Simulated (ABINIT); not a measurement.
# H (I4/mmm): G0W0 with ABINIT, start to end, part 2 of 2

Wanted: ground state, empty states, screening and self-energy for H (I4/mmm).

ABINIT 10.8.3.22 (patched build); PBEsol and many-body steps on it, plane waves. Known limits of the many-body steps: not at the basis limit.

So far. Step 2 (Ground state): The gap is indirect, with the least direct gap 0.22 eV higher. Step 3 (Bands along the symmetry lines): The gap is 9.437 eV, −0.002 eV from the run before at this level.

**4. Empty states on the mesh, 6×6×6 mesh, 28 bands**

Level of this step: DFT, PBEsol, plane waves, norm-conserving pseudopotentials (ABINIT).

The sums over transitions need many empty states on a uniform mesh; this step solves for them.

run.abi reads:

```
acell 3*1.0 Angstrom
rprim 
  -2.159025810000 2.159025810000 1.853359060000
  2.159025810000 -2.159025810000 1.853359060000
  2.159025810000 2.159025810000 -1.853359060000
ntypat 1
znucl 1
natom 2
typat 1 1
xred 
  0.899945560000 0.899945560000 0.000000000000
  0.100054440000 0.100054440000 0.000000000000
pp_dirpath "pseudos"
pseudos "H.upf"
ecut 32
ngkpt 6 6 6
nshiftk 1
shiftk 0 0 0
kptopt 1
chksymbreak 0
iscf -2
irdden 1
istwfk *1
nband 28
nbdbuf 4
tolwfr 1e-09
nstep 60
prtvol 0
indata_prefix "in"
outdata_prefix "out"
tmpdata_prefix "tmp"
```

Command:

```
> abinit run.abi > log
```

Numbers of over 12 decimals in the logs are rounded to 6 here.

Output:

```text
.Version 10.8.3.22 of ABINIT. v10.8.2 released Aug 2026.

 Symmetries : space group I4/m m m (#139); Bravais tI (body-center tetrag.)
[... echo of the input left out ...]
== DATASET  1 ==================================================================
-   mpi_nproc: 1, omp_nthreads: -1 (-1 if OMP is not activated)

--- !DatasetInfo
iteration_state: {dtset: 1, }
dimensions: {natom: 2, nkpt: 30, mband: 28, nsppol: 1, nspinor: 1, nspden: 1, mpw: 2041, }
cutoff_energies: {ecut:  32.0, pawecutdg:  -1.0, }
electrons: {nelect:   2.00000000E+00, charge:   0.00000000E+00, occopt:   1.00000000E+00, tsmear:   1.00000000E-02, }

 Real(R)+Recip(G) space primitive vectors, cartesian coordinates (Bohr,Bohr^-1):
 R(1)= -4.0799675  4.0799675  3.5023410  G(1)=  0.0000000  0.1225500  0.1427617
 R(2)=  4.0799675 -4.0799675  3.5023410  G(2)=  0.1225500  0.0000000  0.1427617
 R(3)=  4.0799675  4.0799675 -3.5023410  G(3)=  0.1225500  0.1225500  0.0000000
 Unit cell volume ucvol=  2.3320176E+02 bohr^3
 Angles (23,13,12)=  1.05619281E+02  1.05619281E+02  1.17484728E+02 degrees

 getcut: wavevector=  0.0000  0.0000  0.0000  ngfft=  36  36  36
         ecut(hartree)=     32.000   => boxcut(ratio)=   2.09487

--- Pseudopotential description ------------------------------------------------
- H Generated using ONCVPSP code by D. R. Hamann
-  1.00000   1.00000  180301                  znucl, zion, pspdat
12 -116133 1 -1 1180                          pspcod,pspxc,lmax,lloc,mmax
     nproj     2     1
  pspatm : epsatm=    0.35585368
         --- l  ekb(1:nproj) -->
             0   -1.674911   -0.523609
             1   -0.494138
 pspatm: atomic psp has been read  and splines computed

--------------------------------------------------------------------------------

================================================================================
 prteigrs : about to open file out_EIG
 Non-SCF case, kpt    1 (  0.00000  0.00000  0.00000), residuals and eigenvalues=
  6.02E-11  2.75E-11  1.76E-10  5.64E-11  4.94E-10  1.73E-11  3.11E-11  2.83E-11
  8.43E-10  4.09E-11  7.82E-10  1.54E-11  1.87E-11  2.01E-11  3.21E-11  6.03E-10
  3.84E-11  5.15E-11  4.26E-10  4.54E-10  5.82E-10  3.59E-10  6.65E-10  3.34E-10
  8.86E-10  2.77E-07  2.23E-07  8.86E-05
 -3.6881E-01  1.0771E-01  2.6006E-01  3.9869E-01  3.9869E-01  4.8380E-01
  5.1186E-01  5.6599E-01  5.6599E-01  5.9052E-01  5.9052E-01  6.2949E-01
  6.3397E-01  9.8152E-01  1.0293E+00  1.0293E+00  1.0451E+00  1.2717E+00
  1.3910E+00  1.5273E+00  1.5563E+00  1.6338E+00  1.6338E+00  1.6492E+00
  1.6492E+00  1.7024E+00  1.7078E+00  1.7724E+00
 prteigrs : prtvol=0 or 1, do not print more k-points.

--- !ResultsGS
iteration_state: {dtset: 1, }
comment   : Summary of ground state results
lattice_vectors:
- [ -4.0799675,   4.0799675,   3.5023410, ]
- [  4.0799675,  -4.0799675,   3.5023410, ]
- [  4.0799675,   4.0799675,  -3.5023410, ]
lattice_lengths: [   6.74972,    6.74972,    6.74972, ]
lattice_angles: [105.619, 105.619, 117.485, ] # degrees, (23, 13, 12)
lattice_volume:   2.3320176E+02
convergence: {deltae:  0.000E+00, res2:  0.000E+00, residm:  9.940E-10, diffor:  0.000E+00, }
etotal    :  -1.14743899E+00
entropy   :   0.00000000E+00
fermie    :  -3.27132083E-01
cartesian_stress_tensor: null
pressure_GPa: null
xred      :
- [  8.9995E-01,   8.9995E-01,  -3.2123E-18,  H]
- [  1.0005E-01,   1.0005E-01,  -3.5714E-19,  H]
cartesian_forces: null
force_length_stats: {min: null, max: null, mean: null, }

 Integrated electronic density in atomic spheres:
 ------------------------------------------------
 Atom  Sphere_radius  Integrated_density
    1        2.00000          1.49016409
    2        2.00000          1.49016409
================================================================================

 ----iterations are completed or convergence reached----

 Mean square residual over all n,k,spin=   25.185E-11; max=  99.397E-11
 reduced coordinates (array xred) for    2 atoms
       0.899945560000      0.899945560000     -0.000000000000
       0.100054440000      0.100054440000     -0.000000000000

 cartesian coordinates (angstrom) at end:
    1     -0.000000     0.000000     3.335845
    2     -0.000000    -0.000000     0.370874
 length scales=  1.889726125908  1.889726125908  1.889726125908 bohr
              =  1.000000000000  1.000000000000  1.000000000000 angstroms
 prteigrs : about to open file out_EIG
 Eigenvalues (hartree) for nkpt=  30  k points:
 kpt#   1, nband= 28, wtk=  0.00463, kpt=  0.0000  0.0000  0.0000 (reduced coord)
  -0.36881    0.10771    0.26006    0.39869    0.39869    0.48380    0.51186    0.56599
   0.56599    0.59052    0.59052    0.62949    0.63397    0.98152    1.02929    1.02929
   1.04508    1.27171    1.39101    1.52728    1.55635    1.63384    1.63384    1.64921
   1.64921    1.70241    1.70776    1.77244
 prteigrs : prtvol=0 or 1, do not print more k-points.

== END DATASET(S) ==============================================================
================================================================================

 -outvars: echo values of variables after computation  --------
            nband          28
             nkpt          30
          spgroup         139
 [... the other variables as echoed above ...]

 Calculation completed.
```

It took 17 s on 1 MPI rank of Intel Xeon 6975P-C (Granite Rapids), shared host; peak memory 0.08 GiB.

This step gave:

```
gap                                                           : 9.439 eV
k of the valence top                                          : 0.5, 0.5, 0.5
k of the conduction bottom                                    : 0.5, 0, 0
least direct gap                                              : 9.657 eV
k points computed                                             : 30
lowest point of the top converged band, above the valence top : 45.31 eV
```

On this mesh the gap is 9.439 eV.

**5. Screening, 6×6×6 mesh, 24 bands, screening to 98 eV**

The RPA dielectric matrix is built and inverted for each q.

This step: RPA screening on PBEsol, plane waves, norm-conserving pseudopotentials.

Changes to run.abi since step 4:

```diff
@@ -20,10 +20,11 @@
 chksymbreak 0
-iscf -2
-irdden 1
 istwfk *1
-nband 28
-nbdbuf 4
-tolwfr 1e-09
-nstep 60
-prtvol 0
+occopt 1
+irdwfk 1
+optdriver 3
+nband 24
+ecuteps 3.6
+inclvkb 2
+awtr 1
+symchi 1
 indata_prefix "in"
```

Command:

```
> abinit run.abi > log
```

Output:

```text
.Version 10.8.3.22 of ABINIT. v10.8.2 released Aug 2026.

 Symmetries : space group I4/m m m (#139); Bravais tI (body-center tetrag.)
[... echo of the input left out ...]
== DATASET  1 ==================================================================
-   mpi_nproc: 1, omp_nthreads: -1 (-1 if OMP is not activated)

--- !DatasetInfo
iteration_state: {dtset: 1, }
dimensions: {natom: 2, nkpt: 30, mband: 24, nsppol: 1, nspinor: 1, nspden: 1, mpw: 2041, }
cutoff_energies: {ecut:  32.0, pawecutdg:  -1.0, }
electrons: {nelect:   2.00000000E+00, charge:   0.00000000E+00, occopt:   1.00000000E+00, tsmear:   1.00000000E-02, }

 SCREENING: Calculation of the susceptibility and dielectric matrices

 Based on a program developped by R.W. Godby, V. Olevano, G. Onida, and L. Reining.
 Incorporated in ABINIT by V. Olevano, G.-M. Rignanese, and M. Torrent.
.Using double precision arithmetic ; gwpc =  8

[... cell and pseudopotentials left out ...]
--------------------------------------------------------------------------------

 ==== K-mesh for the wavefunctions ====
 Number of points in the irreducible wedge :    30
[... list of points left out ...]
 Together with 16 symmetry operations and time-reversal symmetry
 yields   216 points in the full Brillouin Zone.

 ==== Q-mesh for the screening function ====
 Number of points in the irreducible wedge :    30
[... list of points left out ...]
 Together with 16 symmetry operations and time-reversal symmetry
 yields   216 points in the full Brillouin Zone.

 setmesh: FFT mesh size selected  =    20x   20x   20
          total number of points  =         8000

 vcoul_init : cutoff-mode = AUXILIARY_FUNCTION
 q-points for optical limit:   1
     1)      0.000010    0.000020    0.000030

- screening: taking advantage of time-reversal symmetry
- Maximum band index for partially occupied states nbvw = 1
- Remaining bands to be divided among processors   nbcw = 23
- Number of bands treated by each node ~23

 Number of electrons calculated from density =    2.0000; Expected =    2.0000
 average of density, n =  0.008576
 r_s =    3.0307
 omega_plasma =    8.9332 [eV]

 calculating chi0 at frequencies [eV] :
  1    0.000000E+00    0.000000E+00
  2    0.000000E+00    8.933151E+00

--------------------------------------------------------------------------------
  q-point number  1        q = ( 0.000000, 0.000000, 0.000000) [r.l.u.]
--------------------------------------------------------------------------------
[... chi0 elements left out ...]
 For q-point:  0.000010 0.000020 0.000030
  dielectric constant =   1.2861
  dielectric constant without local fields =   1.3705

  Average fulfillment of the sum rule on Im[epsilon] for q-point    1 :     70.87  [%]
[... wings left out ...]
  q-point number  2        q = ( 0.166667, 0.000000, 0.000000) [r.l.u.]
--------------------------------------------------------------------------------
[... chi0 elements left out ...]
  Average fulfillment of the sum rule on Im[epsilon] for q-point    2 :     93.19  [%]

 [... 28 further q-points ...]
```

The job ended after 9.3 s (1 MPI rank; peak memory 0.17 GiB).

This step gave:

| Item | Value |
| --- | --- |
| ε∞ with local fields, on this mesh, along the program's q direction | 1.286 |
| the same without local fields | 1.371 |
| plasma frequency | 8.933 eV |
| plane waves in the screening matrix | 71 |

Local fields lower ε∞ by 6 %.

**6. Self-energy, 6×6×6 mesh, 24 bands, screening to 98 eV**

The self-energy is evaluated for the states that the input lists, and the levels follow from it, in one-shot runs by the linearised quasiparticle equation.

This step: G0W0 on PBEsol, plane waves, norm-conserving pseudopotentials.

Changes to run.abi since step 5:

```diff
@@ -23,8 +23,19 @@
 irdwfk 1
-optdriver 3
+optdriver 4
 nband 24
+gwcalctyp 0
+ecutsigx 32
+symsigma 1
+nkptgw 3
+kptgw 
+  0.5000000000 0.5000000000 0.5000000000
+  0.5000000000 0.0000000000 0.0000000000
+  0.0000000000 0.0000000000 0.0000000000
+bdgw 
+  1 4
+  1 3
+  1 3
 ecuteps 3.6
-inclvkb 2
-awtr 1
-symchi 1
+irdscr 1
+ppmodel 1
 indata_prefix "in"
```

Command:

```
> abinit run.abi > log
```

Output:

```text
.Version 10.8.3.22 of ABINIT. v10.8.2 released Aug 2026.

 Symmetries : space group I4/m m m (#139); Bravais tI (body-center tetrag.)
[... echo of the input left out ...]
== DATASET  1 ==================================================================
-   mpi_nproc: 1, omp_nthreads: -1 (-1 if OMP is not activated)

--- !DatasetInfo
iteration_state: {dtset: 1, }
dimensions: {natom: 2, nkpt: 30, mband: 24, nsppol: 1, nspinor: 1, nspden: 1, mpw: 2041, }
cutoff_energies: {ecut:  32.0, pawecutdg:  -1.0, }
electrons: {nelect:   2.00000000E+00, charge:   0.00000000E+00, occopt:   1.00000000E+00, tsmear:   1.00000000E-02, }

 SIGMA: Calculation of the GW corrections

 Based on a program developped by R.W. Godby, V. Olevano, G. Onida, and L. Reining.
 Incorporated in ABINIT by V. Olevano, G.-M. Rignanese, and M. Torrent.
.Using double precision arithmetic ; gwpc =  8

[... cell and pseudopotentials left out ...]
--------------------------------------------------------------------------------

 ==== K-mesh for the wavefunctions ====
 Number of points in the irreducible wedge :    30
[... list of points left out ...]
 Together with 16 symmetry operations and time-reversal symmetry
 yields   216 points in the full Brillouin Zone.

 ==== Q-mesh for screening function ====
 Number of points in the irreducible wedge :    30
[... list of points left out ...]
 Together with 16 symmetry operations and time-reversal symmetry
 yields   216 points in the full Brillouin Zone.

 vcoul_init : cutoff-mode = AUXILIARY_FUNCTION
 q-points for optical limit:   1
     1)      0.000010    0.000020    0.000030
 setmesh: FFT mesh size selected  =    30x   30x   30
          total number of points  =        27000

 Number of electrons calculated from density =    2.0000; Expected =    2.0000
 average of density, n =  0.008576
 r_s =    3.0307
 omega_plasma =    8.9332 [eV]

 === KS Band Gaps ===
  >>>> For spin  1
   Minimum direct gap =   9.6574 [eV], located at k-point      :   0.5000  0.0000  0.0000
   Fundamental gap    =   9.4395 [eV], Top of valence bands at :   0.5000  0.5000  0.5000
                                       Bottom of conduction at :   0.5000  0.0000  0.0000
 SIGMA fundamental parameters:
 PLASMON POLE MODEL  1
 number of plane-waves for SigmaX                 2041
 number of plane-waves for SigmaC and W             71
 number of plane-waves for wavefunctions          2041
 number of bands                                    24
 number of independent spin polarizations            1
 number of spinorial components                      1
 number of k-points in IBZ                          30
 number of q-points in IBZ                          30
 number of symmetry operations                      16
 number of k-points in BZ                          216
 number of q-points in BZ                          216
 number of frequencies for dSigma/dE                 9
 frequency step for dSigma/dE [eV]                0.25
 number of omega for Sigma on real axis              0
 max omega for Sigma on real axis  [eV]           0.00
 zcut for avoiding poles [eV]                     0.10

 EPSILON^-1 parameters (SCR file):
 dimension of the eps^-1 matrix on file             71
 dimension of the eps^-1 matrix used                71
 number of plane-waves for wavefunctions          2041
 number of bands                                    24
 number of q-points in IBZ                          30
 number of frequencies                               2
 number of real frequencies                          1
 number of imag frequencies                          1

 matrix elements of self-energy operator (all in [eV])

 Perturbative Calculation

--- !SelfEnergy_ee
iteration_state: {dtset: 1, }
kpoint     : [   0.500,    0.500,    0.500, ]
spin       : 1
KS_gap     :   13.103
QP_gap     :   20.341
Delta_QP_KS:    7.238
data: !SigmaeeData |
     Band     E0 <VxcDFT>   SigX SigC(E0)      Z dSigC/dE  Sig(E)    E-E0       E
        1  -8.902 -12.272 -18.152   1.029   0.869  -0.151 -16.485  -4.214 -13.115
        2   4.202  -7.157  -2.539  -1.309   0.914  -0.095  -4.133   3.024   7.226
        3   4.246  -4.634  -1.171  -1.315   0.929  -0.076  -2.637   1.997   6.242
        4   4.246  -4.634  -1.171  -1.315   0.929  -0.076  -2.637   1.997   6.242

--- !SelfEnergy_ee
iteration_state: {dtset: 1, }
kpoint     : [   0.500,    0.000,    0.000, ]
spin       : 1
KS_gap     :    9.657
QP_gap     :   16.012
Delta_QP_KS:    6.354
data: !SigmaeeData |
     Band     E0 <VxcDFT>   SigX SigC(E0)      Z dSigC/dE  Sig(E)    E-E0       E
        1  -9.120 -11.975 -17.920   1.035   0.869  -0.151 -16.241  -4.267 -13.386
        2   0.538  -5.133  -1.716  -1.167   0.928  -0.078  -3.045   2.088   2.625
        3   5.982  -3.999  -0.985  -1.372   0.920  -0.087  -2.489   1.510   7.492

--- !SelfEnergy_ee
iteration_state: {dtset: 1, }
kpoint     : [   0.000,    0.000,    0.000, ]
spin       : 1
KS_gap     :   12.967
QP_gap     :   19.227
Delta_QP_KS:    6.260
data: !SigmaeeData |
     Band     E0 <VxcDFT>   SigX SigC(E0)      Z dSigC/dE  Sig(E)    E-E0       E
        1 -10.036 -10.761 -16.943   1.045   0.868  -0.152 -15.222  -4.460 -14.496
        2   2.931  -5.892  -2.746  -1.191   0.921  -0.086  -4.092   1.800   4.731
        3   7.077  -9.223  -3.358  -1.578   0.890  -0.124  -5.408   3.815  10.891

== END DATASET(S) ==============================================================
================================================================================

 -outvars: echo values of variables after computation  --------
           etotal      0.0000000000E+00
            nband          24
             nkpt          30
          spgroup         139
 [... the other variables as echoed above ...]

 Calculation completed.
```

Elapsed: 4.6 s, on 1 MPI rank; peak memory 0.18 GiB.

This step gave:

```
G0W0 gap on the points computed              : 15.74 eV
starting gap on the mesh                     : 9.439 eV
k of the valence top                         : 0.5, 0.5, 0.5
k of the conduction bottom                   : 0.5, 0, 0
Z at the valence top                         : 0.869
Z at the conduction bottom                   : 0.928
least direct G0W0 gap on the computed points : 16.01 eV
```

The gap on the mesh goes from 9.44 eV to 15.74 eV, a correction of +6.30 eV.

Limits: finite bands, cutoff and mesh. v1 is the top filled band, c1 the lowest empty one. The levels before and after the correction (eV, zero at the valence-band top of each column):

```tsv
	conduction bottom	valence top
Kohn-Sham	9.44	0.00
G0W0	15.74	0.00
```

```tsv
	level	energy (eV)
Kohn-Sham	(0.5 0.5 0.5) v1	0.000
Kohn-Sham	(0.5 0.5 0.5) c1	13.103
Kohn-Sham	(0.5 0.5 0.5) c2-c3	13.148
Kohn-Sham	(0.5 0 0) v1	-0.218
Kohn-Sham	(0.5 0 0) c1	9.439
Kohn-Sham	(0.5 0 0) c2	14.884
G0W0	(0.5 0.5 0.5) v1	0.000
G0W0	(0.5 0.5 0.5) c1	20.341
G0W0	(0.5 0.5 0.5) c2-c3	19.357
G0W0	(0.5 0 0) v1	-0.271
G0W0	(0.5 0 0) c1	15.740
G0W0	(0.5 0 0) c2	20.607
```

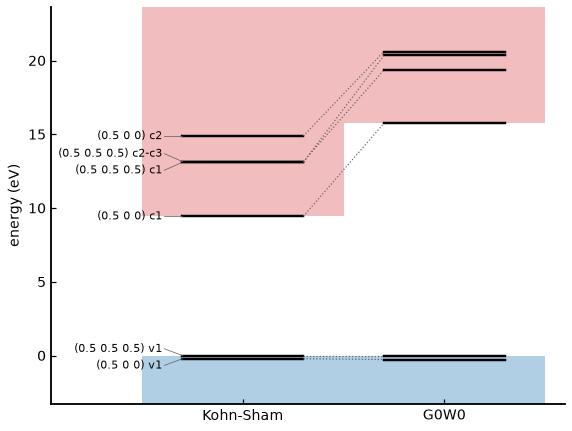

Levels before and after the correction. Shaded: valence and conduction bands.

**7. Where the time went**

Times are wall times on 1 MPI rank of Intel Xeon 6975P-C (Granite Rapids), shared host, good to a factor of about two.

```tsv
step	time	share	memory (GiB)
ground state	13 s	25 %	0.08
bands along the symmetry lines	6.5 s	13 %	0.07
empty states on the mesh	17 s	33 %	0.08
screening	9.3 s	19 %	0.17
self-energy	4.6 s	9 %	0.18
```

**8. Outcome**

```
PBEsol gap           : 9.44 eV, indirect
G0W0 gap on the mesh : 15.74 eV
GW settings          : 6×6×6 mesh, 24 bands, screening to 98 eV, Godby-Needs plasmon pole
known limits         : not at the basis limit
```

G0W0 moves the gap on the mesh from 9.44 eV to 15.74 eV (+6.30 eV), with Z of 0.87 and 0.93 at the edges. Local fields lower the RPA ε∞ on this mesh from 1.37 to 1.29. Only 3 of the mesh's irreducible points were corrected, so a valley elsewhere could overtake. Bands and cutoff are finite, so the gap is not at the basis limit. The miss can reach some tenths of an eV and take either sign; the mesh is an error of its own. In the G0W0 run levels were corrected at 3 k points alone, so a gap called «on the mesh» is the least over those, and an edge elsewhere would be missed.

[Paths, hosts, dates, memory and timing lines, banners, echoed tables and standing remarks are left out of the program output.]

[Logs are printed without paths, hosts, clocks, repeated set-up lines and the standing remarks that a program may print on its own settings, such as how far it seeks lower states.]

[Runs of the session that timed out or met a known fault of the program may be left out.]

[Hosts, paths, dates, database ids (printed as entryN), source tags and the programs' standing remarks are cut or masked in the printed files.]

[G0W0 gaps are taken among the corrected bands and points alone; a level outside them can change the order at an edge.]

[Where the unnamed code stands beside ABINIT at settings called matched, ABINIT's density can come from a denser mesh and the files from another edition; pairs whose starting gaps differed by over 0.03 eV were left out, so agreement reads better than it is.]
